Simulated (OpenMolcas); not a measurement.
**Multiconfigurational calculation for Pa⁴⁺**

System: Pa⁴⁺, among 6 point charges of −2 e at 2.42 Å, tetragonal octahedron (D4h), axial distortion 1.01, whose field is part of the energies.
Method: state-averaged SS-CASPT2, IPEA shift 0.25, imaginary shift 0.1 hartree, closed shells 6s 6p correlated, active space 1 electron in the shell 5f, basis ANO-RCC-VTZP, DKH2 scalar Hamiltonian, spin-orbit coupling by RASSI with atomic mean-field integrals (OpenMolcas).

## Input file
```
&GATEWAY
Coord
1

Pa 0.0 0.0 0.0
Basis=ANO-RCC-VTZP
Group=XYZ
NoMove
AngMom=0.0 0.0 0.0
AMFI
XField
3 Angstrom 0
2.420000 0.000000 0.000000 -2.000000
0.000000 2.420000 0.000000 -2.000000
0.000000 0.000000 2.444200 -2.000000
&SEWARD
&RASSCF
FileOrb=start.orb
Symmetry=2
Spin=2
nActEl=1 0 0
Inactive=21 22
Ras2=0 7
CIRoot=7 7 1
SDav=7
CIMx=300
Iter=120 100
PrWF=0.3
OrbListing=Nothing
MaxOrb=0
>>> COPY $Project.JobIph JOB001
&RASSI
NrOfJobIphs=1 7
1 2 3 4 5 6 7
IphNames
JOB001
EJob
SpinOrbit
DIPRint=1.0
SOCoupling=1000.0
Subsets=2
Property=9
'ANGMOM' 1 'ANGMOM' 2 'ANGMOM' 3 'MLTPL  1' 1 'MLTPL  1' 2 'MLTPL  1' 3
'AMFI' 1 'AMFI' 2 'AMFI' 3
SOProperty=3
'ANGMOM' 1 'ANGMOM' 2 'ANGMOM' 3
>>> COPY JOB001 $Project.JobIph
&CASPT2
Multistate=7 1 2 3 4 5 6 7
NoMult
Frozen=20 19
IPEA=0.25
Imaginary=0.1
MaxIter=60
WThr=0.0 0.3 0.05
PrWF=0.5
NoMix
```

The file start.orb holds starting orbitals from an earlier step. A driver script formed the levels outside the program, from RASSI's spin-orbit matrix and the CASPT2 energies (for multi-state variants, the effective Hamiltonian), averaged over the components of each term or state. The log and the time are those of the CASPT2 step.

Launched with:
```bash
OMP_NUM_THREADS=1 MOLCAS_MEM=2252 MOLCAS_PROJECT=a pymolcas a.inp > a.log  # once for each step of the input, in one work folder
```

## Log (extracts)
```
--- CASPT2 ---
Orbital specifications:
      -----------------------

      Symmetry species                           1   2
                                                ag  au
      Frozen orbitals                           20  19
      Inactive orbitals                          1   3
      Active orbitals                            0   7
      Secondary orbitals                        36  34
      Deleted orbitals                           0   0
      Number of basis functions                 57  63
Type of calculation                        SS-CASPT2
      Fock operator                              state-specific
      IPEA shift                                 0.25
      Real shift                                 0.00
      Imaginary shift                            0.10
      The input orbitals will be transformed to quasi-canonical
Reference energy:      -27185.9047719637
      E2 (Non-variational):      -0.1962496671
      Shift correction:          -0.0001592229
      E2 (Variational):          -0.1964088900
      Total energy:          -27186.1011808538
      Residual norm:              0.0000001327
      Reference weight:           0.95057
      Contributions to the CASPT2 correlation energy
      Active & Virtual Only:          0.0000000001
      One Inactive Excited:          -0.0444881577
      Two Inactive Excited:          -0.1517615094
Reference energy:      -27185.8971037700
      E2 (Non-variational):      -0.1972036159
      Shift correction:          -0.0001663692
      E2 (Variational):          -0.1973699851
      Total energy:          -27186.0944737551
      Residual norm:              0.0000001991
      Reference weight:           0.94980
      Contributions to the CASPT2 correlation energy
      Active & Virtual Only:          0.0000000000
      One Inactive Excited:          -0.0453896492
      Two Inactive Excited:          -0.1518139667
::    CASPT2 Root  1     Total energy: -27186.10118085
::    CASPT2 Root  2     Total energy: -27186.09447376
::    CASPT2 Root  3     Total energy: -27186.09447379
::    CASPT2 Root  4     Total energy: -27186.09314573
::    CASPT2 Root  5     Total energy: -27186.08533460
::    CASPT2 Root  6     Total energy: -27186.08557783
::    CASPT2 Root  7     Total energy: -27186.08557777
```

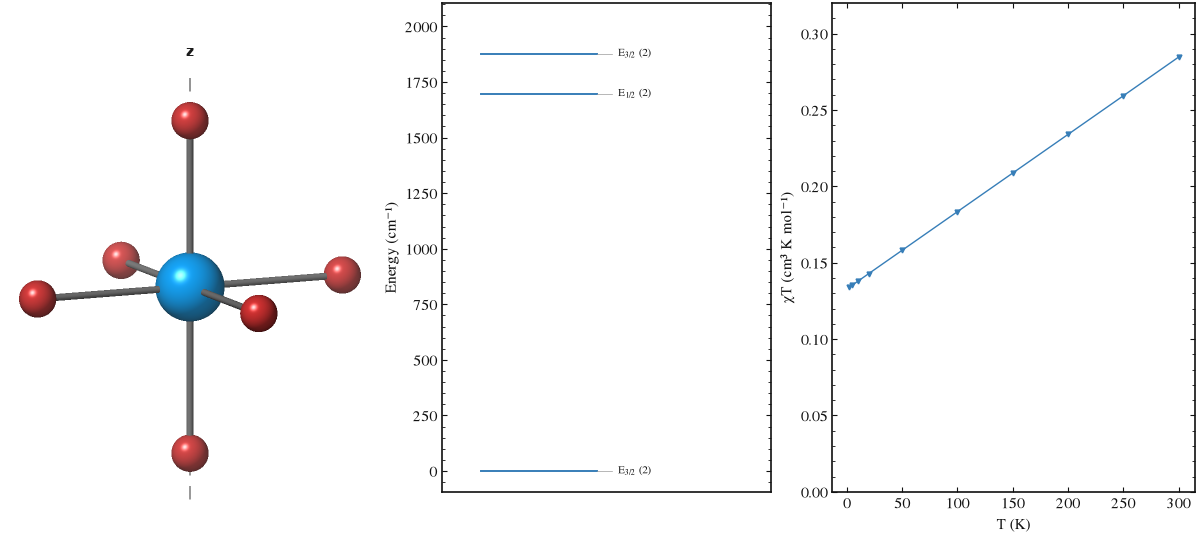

Fig. 1: Pa⁴⁺ (5f) among 6 point charges of −2 e at 2.42 Å, arranged as: tetragonal octahedron (D4h), axial distortion 1.01, with its levels and susceptibility. Labels give the representation in O, Td, D4 or D3 as the site allows (double group for half-integer spin) where it could be assigned and, in brackets, the degeneracy; spin-free states, where drawn, share the zero of the spin-orbit levels. Powder susceptibility by Van Vleck's formula. The ground level is E₃/₂, a Kramers doublet, 100 % from states of spin multiplicity 2, effective J = 2.52, with |mJ| = 3/2 the largest share (81 %). Its principal g values are 1.12, 1.22 and 1.22. The next level lies at 1,700 cm⁻¹ (E₁/₂). The lowest J multiplet spreads over 1,880 cm⁻¹. χT is 0.134 cm³ K mol⁻¹ at 2 K and 0.285 at 300 K, an effective moment of 1.51 μB.

## Key numbers

```
                                 quantity                      value
                                  outcome                  converged
      energy of the lowest spin-free term       −27186.10118 hartree
    energy of the lowest spin-orbit level       −27186.11394 hartree
                CASPT2 correlation energy            −0.1964 hartree
largest spread among components of a term                   0.0 cm⁻¹
                  lowest reference weight                      0.950
                                 hardware  1 CPU thread, shared host
                                wall time                      4.3 s
```

## Notes

To bear in mind: point charges have no covalency.
